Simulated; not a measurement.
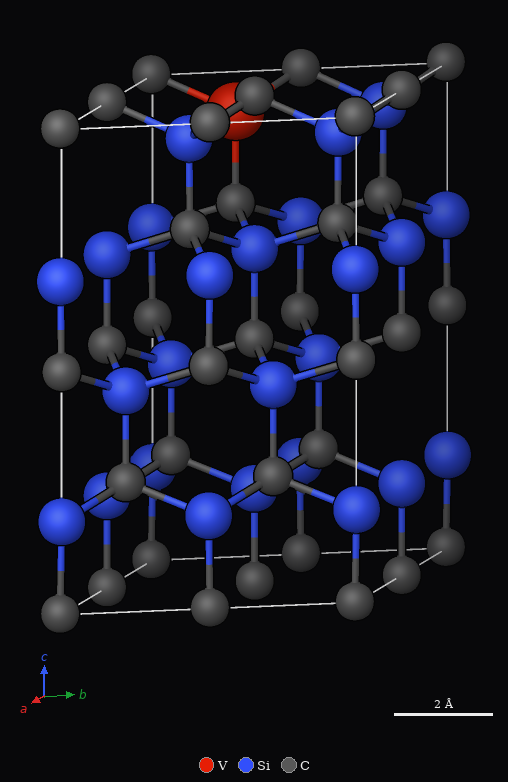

Figure 1. The structure as given in the input (ball-and-stick view of the cell of the calculation, seen slightly off an axis). An atom can appear more than once, as a periodic image.

Single-point calculation of VSi$_{15}$C$_{16}$ (charge +1) (part 1 of 2)

System: VSi$_{15}$C$_{16}$ (defect cell, 32 atoms in the cell, total charge +1).
Method: DFT, PBE, plane waves, PAW, spin-polarised.

The structure derives from a Materials Project entry.

**Input**
```yaml
crystal:
  lattice:
    - [-6.1882403622, 1.0e-10, 0.0]
    - [3.094120181, -5.3591733584, 0.0]
    - [0.0, 0.0, 10.1293391982]
  atoms:
    - { symbol: V, position: [0.1666666667, 0.3333333333, 0.9358703524], spin: 2.0 }
    - { symbol: Si, position: [0.1709019084, 0.8354509542, 0.9356457866] }
    - { symbol: Si, position: [0.6645490458, 0.3290980916, 0.9356457866] }
    - { symbol: Si, position: [0.6645490458, 0.8354509542, 0.9356457866] }
    - { symbol: Si, position: [0.3336745416, 0.1663254584, 0.4383813947] }
    - { symbol: Si, position: [0.3336745416, 0.6673490832, 0.4383813947] }
    - { symbol: Si, position: [0.8326509168, 0.1663254584, 0.4383813947] }
    - { symbol: Si, position: [0.8333333333, 0.6666666667, 0.4388499507] }
    - { symbol: Si, position: [0.5044674658, 0.5022337329, 0.6865146043] }
    - { symbol: Si, position: [0.5, 1.0, 0.686088853] }
    - { symbol: Si, position: [0.9977662671, 0.5022337329, 0.6865146043] }
    - { symbol: Si, position: [0.9977662671, 0.9955325342, 0.6865146043] }
    - { symbol: Si, position: [0.4987037463, 0.4993518732, 0.1915206203] }
    - { symbol: Si, position: [0.5, 1.0, 0.1890338853] }
    - { symbol: Si, position: [1.0006481268, 0.4993518732, 0.1915206203] }
    - { symbol: Si, position: [1.0006481268, 1.0012962537, 0.1915206203] }
    - { symbol: C, position: [0.1666666667, 0.3333333333, 0.7472698147] }
    - { symbol: C, position: [0.1670602838, 0.8335301419, 0.749061336] }
    - { symbol: C, position: [0.6664698581, 0.3329397162, 0.749061336] }
    - { symbol: C, position: [0.6664698581, 0.8335301419, 0.749061336] }
    - { symbol: C, position: [0.3336164978, 0.1663835022, 0.2501425437] }
    - { symbol: C, position: [0.3336164978, 0.6672329956, 0.2501425437] }
    - { symbol: C, position: [0.8327670044, 0.1663835022, 0.2501425437] }
    - { symbol: C, position: [0.8333333333, 0.6666666667, 0.2501316853] }
    - { symbol: C, position: [0.000135263, 0.0002705259, 0.5001584212] }
    - { symbol: C, position: [0.000135263, 0.499864737, 0.5001584212] }
    - { symbol: C, position: [0.5, 0.0, 0.5001068779] }
    - { symbol: C, position: [0.4997294741, 0.499864737, 0.5001584212] }
    - { symbol: C, position: [-0.0027583984, -0.0055167968, 0.0019616788] }
    - { symbol: C, position: [-0.0027583984, 0.5027583984, 0.0019616788] }
    - { symbol: C, position: [0.5, 0.0, 0.0004814239] }
    - { symbol: C, position: [0.5055167968, 0.5027583984, 0.0019616788] }
  host:
    lattice:
      - [3.0941201811, 0.0, 0.0]
      - [-1.5470600905, 2.6795866792, 0.0]
      - [0.0, 0.0, 10.1293391982]
    atoms:
      - { symbol: Si, position: [0.6666666667, 0.3333333333, 0.9378441878] }
      - { symbol: Si, position: [0.3333333333, 0.6666666667, 0.4378441878] }
      - { symbol: Si, position: [0.0, 0.0, 0.6878995565] }
      - { symbol: Si, position: [0.0, 0.0, 0.1878995565] }
      - { symbol: C, position: [0.6666666667, 0.3333333333, 0.7498074458] }
      - { symbol: C, position: [0.3333333333, 0.6666666667, 0.2498074458] }
      - { symbol: C, position: [0.0, 0.0, 0.5004478099] }
      - { symbol: C, position: [0.0, 0.0, 0.0004478099] }
total_charge: 1
basis:
  ecutwfc: 420
  xc_grid: 2
kpoints:
  mp_grid: { grid: [2, 2, 2], shift: [0.0, 0.0, 0.0] }
hamiltonian:
  xc: pbe
scf:
  occupations: { method: methfessel_paxton, width: 0.005 }
output:
  forces: true
  eigenvalues: true
magnetization:
  spin_polarized: true
```

Hardware: 4 threads of Arm Neoverse V1, 24 GiB of memory available, shared host.

Launched with:
```bash
dft run input.yaml --threads 4 --pin off --max-ram 10240MiB --backend cpu --events-out ev --progress --plain --runs-dir out
```

**Log**
```
Engine: dft, aarch64-unknown-linux-gnu
Pseudopotentials: kind: paw
Pseudopotential: V, paw, valence charge 13, recommended cutoff 420 eV (normal), V.paw
Pseudopotential: Si, paw, valence charge 4, recommended cutoff 420 eV (normal), Si.paw
Pseudopotential: C, paw, valence charge 4, recommended cutoff 420 eV (normal), C.paw
Functional definition: PBE
  parameter kappa = 0.804
  parameter beta = 0.06672455060314922
  exchange = pbe_x(kappa = kappa, mu = beta*pi^2/3)
  correlation = pbe_c(beta = beta)
Crystal: 32 atoms, lattice volume = 335.928 Å³
Basis set: ecut = 420 eV, 6603 PW (Γ), exchange–correlation on 90×90×144 points (8 copies of the dense FFT grid, shifted against one another)
Bands: 101, of which v1, the nominal top of the filled ones, is band 68 counted from 1 (67 counted from 0)
Symmetry: 6 space group operations
Space group: P3m1 (ITA 156), of the structure as read, at distance tolerance 7.0e-5 Å
Magnetic group: BNS 156.49 (UNI 1279), of the structure as read, at distance tolerance 7.0e-5 Å
k-points: 4 of 8
Non-local potential: V, projectors of the file, l = 0: 3, l = 1: 2, l = 2: 3, l = 3: 1
Non-local potential: Si, projectors of the file, l = 0: 2, l = 1: 2, l = 2: 2
Non-local potential: C, projectors of the file, l = 0: 2, l = 1: 2, l = 2: 1
PAW form: soft (Blöchl's): semilocal exchange-correlation on the pseudo side does not see the compensation charge
PAW one-centre angular grid: V, 590 points (default); XC on 64 Gauss nodes
PAW one-centre angular grid: Si, 110 points (default); XC on 64 Gauss nodes
PAW one-centre angular grid: C, 110 points (default); XC on 64 Gauss nodes
Initial density: superposition of atomic densities (chi_scale 0.1, normalization cell, long waves kept (reshape's long-wave potential 0.39 eV rms))
Starting moments: Σ|m| = 2 μB on 1 of 32 sites
Initial wavefunctions: pseudopotential atomic-orbital guess
Functional: x = pbe(κ = 0.804, μ = 0.2195149727645171), c = pbe(β = 0.06672455060314922)
SCF iter   1: F=—  HF=-16509.317092 eV  |F-HF|=—  |Δ(HF+E_count)|=         —  Δρ=8.13e-2 (↑8.13e-2 ↓8.09e-2)  dr2=9.82e1  dr2_m=2.37e0  M=0.000 μB ∫|m|=0.275 μB  β_m=0.30  ethr=3.10e-3  ⟨swp⟩=5.5  Hψ=3416  notcnv=0  defer=117
Mixer restart at iter 1: flushing history
preconditioner: auto → Resta (q_TF=auto, 2.347 Å⁻¹)  ε∞=4.7  [insulator: Δε(μ)=0.741 eV  Ē_g=11.951 eV  σ=0.005 eV  W_gap=1.00  n_scr=72 (ndim 8)  ℏωp=22.9 eV  f_vac=0.000  D(μ)=0.00/eV (n_scr^D=0)  ε∞_Penn≈4.7]
spin=Collinear: Resta preconditioning applied to the charge; magnetization (m = ρ↑ − ρ↓) channel mixes plain (no charge-response kernel on spin).
SCF iter   2: F=—  HF=-16487.711463 eV  |F-HF|=—  |Δ(HF+E_count)|=    2.16e1  Δρ=4.87e-2 (↑4.48e-2 ↓4.87e-2)  dr2=3.17e1  dr2_m=1.16e0  M=0.000 μB ∫|m|=0.273 μB  β_m=0.49  ethr=3.10e-3  ⟨swp⟩=3.0  Hψ=1514  notcnv=0  defer=224
SCF iter   3: F=—  HF=-16478.993637 eV  |F-HF|=—  |Δ(HF+E_count)|=    8.72e0  Δρ=1.37e-2 (↑1.37e-2 ↓1.23e-2)  dr2=1.22e0  dr2_m=1.17e-1  M=0.000 μB ∫|m|=0.126 μB  β_m=0.60  ethr=3.10e-3  ⟨swp⟩=3.0  Hψ=1424  notcnv=0  defer=224
SCF iter   4: F=—  HF=-16478.813381 eV  |F-HF|=—  |Δ(HF+E_count)|=   1.80e-1  Δρ=5.50e-3 (↑4.08e-3 ↓5.50e-3)  dr2=2.58e-1  dr2_m=7.35e-3  M=0.000 μB ∫|m|=0.057 μB  β_m=0.64  ethr=8.94e-4  ⟨swp⟩=2.8  Hψ=1538  notcnv=0  defer=212
SCF iter   5: F=—  HF=-16478.815156 eV  |F-HF|=—  |Δ(HF+E_count)|=   1.78e-3  Δρ=1.19e-3 (↑1.05e-3 ↓1.19e-3)  dr2=1.70e-2  dr2_m=1.23e-4  M=0.000 μB ∫|m|=0.014 μB  β_m=0.72  ethr=1.89e-4  ⟨swp⟩=2.9  Hψ=1416  notcnv=0  defer=212
SCF iter   6: F=—  HF=-16478.824134 eV  |F-HF|=—  |Δ(HF+E_count)|=   8.98e-3  Δρ=4.13e-4 (↑3.71e-4 ↓4.13e-4)  dr2=2.64e-3  dr2_m=1.33e-5  M=0.000 μB ∫|m|=0.006 μB  β_m=0.85  ethr=1.25e-5  ⟨swp⟩=2.6  Hψ=1426  notcnv=0  defer=212
SCF iter   7: F=—  HF=-16478.825291 eV  |F-HF|=—  |Δ(HF+E_count)|=   1.16e-3  Δρ=1.17e-4 (↑9.93e-5 ↓1.17e-4)  dr2=1.20e-4  dr2_m=1.28e-6  M=0.000 μB ∫|m|=0.002 μB  β_m=0.85  ethr=1.94e-6  ⟨swp⟩=3.0  Hψ=1415  notcnv=0  defer=212
SCF iter   8: F=—  HF=-16478.825345 eV  |F-HF|=—  |Δ(HF+E_count)|=   5.41e-5  Δρ=7.46e-5 (↑6.08e-5 ↓7.46e-5)  dr2=7.49e-5  dr2_m=1.85e-7  M=0.000 μB ∫|m|=0.001 μB  β_m=0.93  ethr=8.82e-8  ⟨swp⟩=2.0  Hψ=1211  notcnv=0  defer=212
SCF iter   9: F=—  HF=-16478.824919 eV  |F-HF|=—  |Δ(HF+E_count)|=         —  Δρ=2.14e-5 (↑2.00e-5 ↓2.14e-5)  dr2=9.29e-6  dr2_m=5.38e-9  M=0.000 μB ∫|m|=0.000 μB  β_m=0.93  ethr=5.51e-8  ⟨swp⟩=2.0  Hψ=1374  notcnv=0  defer=212
Mixer restart at iter 9: flushing history
iteration 9: the input's own smearing fills from here on; a Gaussian of 0.005 eV has filled iterations ahead of it
SCF iter  10: F=—  HF=-16478.824927 eV  |F-HF|=—  |Δ(HF+E_count)|=   7.36e-6  S|Δr|=    0.00e0  Δρ=6.33e-5 (↑6.33e-5 ↓6.23e-5)  dr2=8.14e-5  dr2_m=1.13e-9  M=0.000 μB ∫|m|=0.000 μB  β_m=0.93  ethr=6.83e-9  ⟨swp⟩=2.0  Hψ=1160  notcnv=0  defer=212
SCF iter  11: F=—  HF=-16478.824919 eV  |F-HF|=—  |Δ(HF+E_count)|=   7.33e-6  S|Δr|=    0.00e0  Δρ=1.72e-5 (↑1.65e-5 ↓1.72e-5)  dr2=5.94e-6  dr2_m=8.14e-10  M=0.000 μB ∫|m|=0.000 μB  β_m=0.67  ethr=6.83e-9  ⟨swp⟩=2.0  Hψ=1170  notcnv=0  defer=212
SCF iter  12: F=—  HF=-16478.824919 eV  |F-HF|=—  |Δ(HF+E_count)|=   6.68e-7  S|Δr|=    0.00e0  Δρ=1.74e-6 (↑1.74e-6 ↓1.74e-6)  dr2=3.97e-8  dr2_m=6.18e-10  M=0.000 μB ∫|m|=0.000 μB  β_m=0.84  ethr=7.35e-11  ⟨swp⟩=14.0  Hψ=5283  notcnv=0
SCF iter  13: F=-16478.824919 eV  HF=-16478.824919 eV  |F-HF|=7.39e-9  |Δ(HF+E_count)|=   5.41e-8  S|Δr|=    0.00e0  Δρ=9.68e-7 (↑7.67e-7 ↓9.68e-7)  dr2=1.38e-8  dr2_m=7.04e-11  M=0.000 μB ∫|m|=0.000 μB  ethr=2.92e-11  ⟨swp⟩=3.0  Hψ=1892  notcnv=0
SCF 1 converged in 13 iterations: F = -16478.824919 eV  dr2 = 1.38e-8
  greatest PAW one-centre occupation: 1.000 electrons in one spin orbital (limit 2), on the V atom at site 0 (counted from 0), in its partial waves of l = 0
```

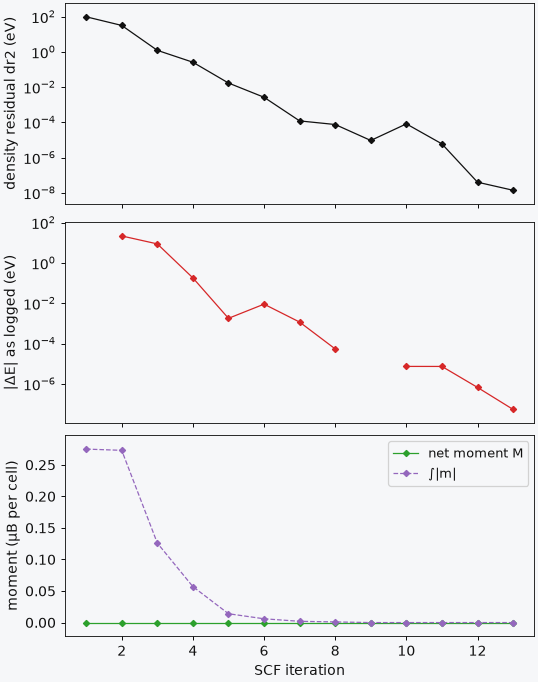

Figure 2. Convergence of the self-consistent field: density residual dr2, size of the energy change and magnetic moment against the SCF iteration. The residual comes down, with one marked jump up, by a factor of about 9, at step 10. The net moment stays at 0.0 μB per cell, and ∫|m| falls to zero.

```
WARN: the starting moments were not kept: the SCF closed with an absolute magnetisation of 1.9e-5 μB, where they sum to 2 μB in size (1 site). That is at most 0.1 of that sum. Measured as dr2_m measures the in/out step, that magnetisation stands 5.1e-11 eV from none, at or under the dr2_threshold of 1.0e-7 eV: it is no larger than a step whose dr2_m would equal this threshold. The system may hold no moment; this SCF shows only that its start led to no more than that. To try another start: raise the starting moments (crystal.atoms[].spin, magnetization.per_species, magnetization.initial_magnetization, or on a non-collinear deck that types none of these the spinor_matrix: blocks that start its atoms; where the total moment is fixed, keep their sum and leave initial_magnetization as it is; typed ones take the place of any that the run laid by itself, positive ones on a crystal's lanthanoids without a Hubbard term where scf.initial_density.shell_occupations: [] is typed) or, if the notice of its spin-set hold's release reads "site moments contracting" or "site moments show no strong build", lengthen the hold (scf.mixing.spin_hold: { on: { confirm: 4 } }). Each may lead to a state that holds a moment. A second SCF, from the converged charge density, with the starting moments and any scf.initial_density.shell_occupations laid on it anew, would have followed, and was not run: the deck does not ask for one (magnetization.retry_lost_moments is false, the default). To let it run, set magnetization.retry_lost_moments: true and run the deck again, where that key's refused combinations let it; where memory then withholds it, that run's warning says so.
this state was not tested for a lower state beside it, because cold or Methfessel-Paxton smearing, or corrected tetrahedra, fill the levels in a way that the test cannot read (fill_not_monotonic; see scf.lower_state_search)
SCF converged after 13 iterations
Magnetization: 0.0000 μB (68.0000 up, 68.0000 down)
Absolute magnetization: 0.0000 μB (∫|ρ↑−ρ↓|, with the PAW one-centre terms)
Spin contamination: 0.0000 ħ² per cell (⟨S²⟩ above its minimum at these occupations)
```

The run behind this (32 atoms in its input) took 9.1 s on 4 threads of Arm Neoverse V1. The machine was shared, so the time is rough. The program was a development build.
